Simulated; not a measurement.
# Predicting a coupling of MnSe in F-43m, not its usual structure from a short series in U

One exchange coupling of MnSe in F-43m, not its usual structure was computed for several values of U. Fit a simple law to all rows but one, and predict the row left out.

Calculated with an electronic-structure code; PBEsol with U = 4 eV on Mn d; plane-wave spin-polarised DFT, collinear, PAW, exchange couplings from one run's states; PAW set soft_1.

The database entry behind the starting cell is an old determination (1938), so it need not match the best structure at ambient conditions.

**1. The structure**

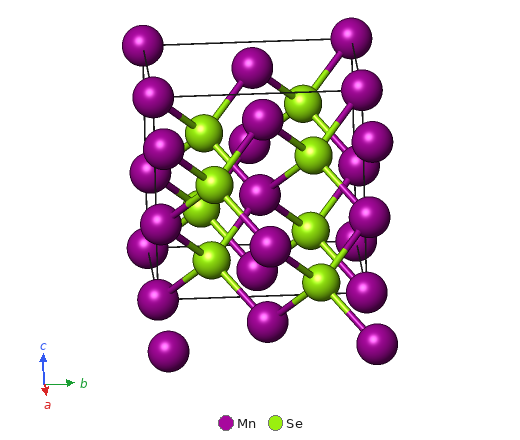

The cell as given, slightly off an axis (manganese purple, selenium green). 2×1×1 cells are drawn. This picture shows the conventional cell, with its axes. Bonds to atoms that aren't drawn are left out. Some periodic images of atoms are drawn too.

**2. The reference run**

File input.yaml:

```yaml
crystal:
  lattice:
    - [0.0, 2.91, 2.91]
    - [5.82, 0.0, 5.82]
    - [5.82, 2.91, 2.91]
  atoms:
    - { symbol: Mn, position: [0.0, 0.0, 0.0], spin: 4.3 }
    - { symbol: Mn, position: [0.0, 0.5, 0.0], spin: -4.3 }
    - { symbol: Se, position: [0.25, 0.0, 0.25] }
    - { symbol: Se, position: [0.25, 0.5, 0.25] }
magnetization:
  spin_polarized: true
kpoints:
  mp_grid: { grid: [8, 4, 8] }
  band_path:
    path:
      - [0.0, 0.0, 0.0]
      - [0.5, 0.5, 0.5]
      - [0.5, 0.0, 0.5]
      - [0.0, 0.0, 0.0]
      - [0.0, 0.5, 0.5]
      - [0.5, 1.0, 1.0]
      - [0.5, 0.5, 1.0]
    npoints: 11
hamiltonian:
  xc: pbesol
  hubbard:
    sites: [{ species: Mn, l: d, u_eff: 4.0, starting_ns: occupation_matrices }]
    projectors: ortho-atomic
  pseudopotentials: { kind: paw, paw: { folder: soft_1 }, xc_functional: pbe }
scf:
  occupations: { method: fermi_dirac, width: 0.05 }
  lower_state_search: "off"
output:
  write_bands: true
  eigenstates:
    nscf_kmesh: { grid: [8, 4, 8] }
    top_band: c62
    exchange_couplings: { magnetic: [{ species: Mn }] }
checkpoint:
  read: ground.run
```

Command:

```
dft run input.yaml --threads 4 --pin off --max-ram 8192MiB --backend cpu --events-out ev --progress --plain --runs-dir out
```

Numbers of over 12 decimals in the logs are rounded to 6 here.

Output:

```text
[...]
k-point 0 ↑: bands = [... 27 lower, 4.9199, 6.3717, 6.6697, 6.6697, 8.8926, 9.8647, 9.9927, 10.4438, ... 8 higher]
  k-point 1 ↑: bands = [... 27 lower, 5.0274, 5.9109, 6.4304, 6.6321, 9.4889, 10.0625, 10.2002, 10.4391, ... 8 higher]
  k-point 2 ↑: bands = [... 27 lower, 5.2846, 5.2962, 6.2804, 6.5568, 10.0688, 10.2153, 10.4369, 10.6322, ... 8 higher]
  k-point 38 ↓: bands = [... 27 lower, 4.3060, 4.6748, 4.6748, 4.9198, 9.7780, 9.7780, 10.2217, 10.5031, ... 8 higher]
Occupation matrices written to <dir>
[key lines of the parts left out:]
SCF converged after 12 iterations
Magnetization: 0.0000 μB (31.0000 up, 31.0000 down)
Free energy (F): -18585.301152 eV
Fermi energy:    7.841901 eV
```

Run time: 3.5 min. Hardware: 4 threads of Arm Neoverse V1, shared host; peak memory 2.1 GiB.

The state is antiferromagnetic, the couplings are taken by the formula for constrained moments, and E = −Σ J_ij e_i·e_j over ordered pairs of unit vectors. The series follows the Mn–Mn pairs at 4.12 Å that are the strongest in this run (other pairs at that distance have -4.21 to -4.21 meV and are not followed). The other runs read the same saved state with another U_eff and converge it again.

**3. The series**

| U (eV) | J (meV) | mean-field temperature (K) | largest moment (μB) | cheapest rotation on the mesh | gap |
| --- | --- | --- | --- | --- | --- |
| 0 | -14.52 | 463 | 4.02 | negative | open |
| 2 | ? | ? | ? | ? | ? |
| 3 | -5.956 | 187 | 4.28 | negative | open |
| 4 | -4.369 | 137 | 4.34 | negative | open |
| 5 | -3.143 | 97.9 | 4.38 | negative | open |
| 6 | -2.197 | 68.7 | 4.42 | negative | open |

The cheapest rotation is the lowest energy of a small turn of the moments; a negative one marks a state that is not the lowest by its couplings. Wanted: J at U = 2 eV.

**4. The fit**

As a first guess: antiferromagnetic exchange by virtual hops, direct or through an anion, goes as t²/(U + Δ) in its simplest form, with a hopping t and an offset Δ that U does not change. Then 1/|J| is a straight line in U: 1/|J| = a + b U.

| x = U | y = 1/\|J\| | x − x̄ | y − ȳ | fit |
| --- | --- | --- | --- | --- |
| 0 | 0.06887 | -3.6 | -0.179 | 0.03032 |
| 3 | 0.1679 | -0.600 | -0.0799 | 0.2116 |
| 4 | 0.2289 | 0.400 | -0.0189 | 0.2720 |
| 5 | 0.3182 | 1.4 | 0.0704 | 0.3324 |
| 6 | 0.4552 | 2.4 | 0.207 | 0.3928 |

With x̄ = 3.6 and ȳ = 0.2478, least squares gives b = Σ(x − x̄)(y − ȳ)/Σ(x − x̄)² = 0.06041 and a = ȳ − b x̄ = 0.03032. At x = 2 the line gives y = 0.1511, so J = -6.62 meV.

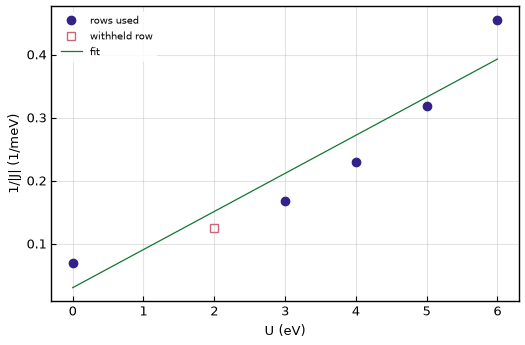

The straight-line fit, with the withheld run beside it.

**5. Results**

| Item | Value |
| --- | --- |
| J predicted by the fit | -6.62 meV |
| J of the withheld run | -8.02 meV |
| mean-field temperature of the withheld run | 253 K |
| largest moment of the withheld run | 4.22 μB |
| its cheapest rotation and gap | negative, open |

What this shows: The fit predicts -6.62 meV, and the withheld run gave -8.02 meV: a miss of 18 %. The line holds the rows used within 128 % of J, so this law does not describe the series. No offset Δ is read from this fit. A straight line in J itself holds these rows as well or better (within 55 %), so the series does not single out the hopping form. In 6 of the 6 runs the program gave no Tyablikov temperature (state not lowest). In every row the state is not the lowest by its own couplings, so another order may lie lower. Where the cheapest rotation is negative the state is not the lowest by its own couplings, or nearly so, and the mean-field temperature can be that of another order; the fit is made on J alone.

Caveats: Leaving out the upper third of the empty bands moves the rigid couplings by up to 6.0 % in these runs, a measure of how firm the rows are. Temperatures are mean-field values for classical spins, which lie above the model's own transition. Against total energies, these couplings put the other orders at 15 meV («antiferro q=(0,0,1/2) +−», self-consistent 18) and 66 meV («ferro +», self-consistent 77) a magnetic atom above «antiferro q=(0,1/2,1/2) +−» (free energies at a smearing of 0.05 eV; pairs out to 10.9 Å, the last 1 Å of which moves the sums by up to 0.010 meV; q in fractions of the reciprocal vectors of the smallest cell). The cell is a database entry; whether it is the phase that this substance takes at low temperature was not checked, so the results belong to this structure alone. The program's own search for lower states was off in the run that this rests on.

[Logs and program files are shortened in this print: banners, set-up blocks, solver, clock and traceback lines can be left out without a mark of their own.]

[Logs are printed without paths, hosts, clocks, repeated set-up lines and the standing remarks that a program may print on its own settings, such as how far it seeks lower states.]

[Hosts, paths, dates, database ids (printed as entryN), source tags and the programs' standing remarks are cut or masked in the printed files.]

[Where a cell is said to come from a database of computed structures, the database is the Materials Project.]
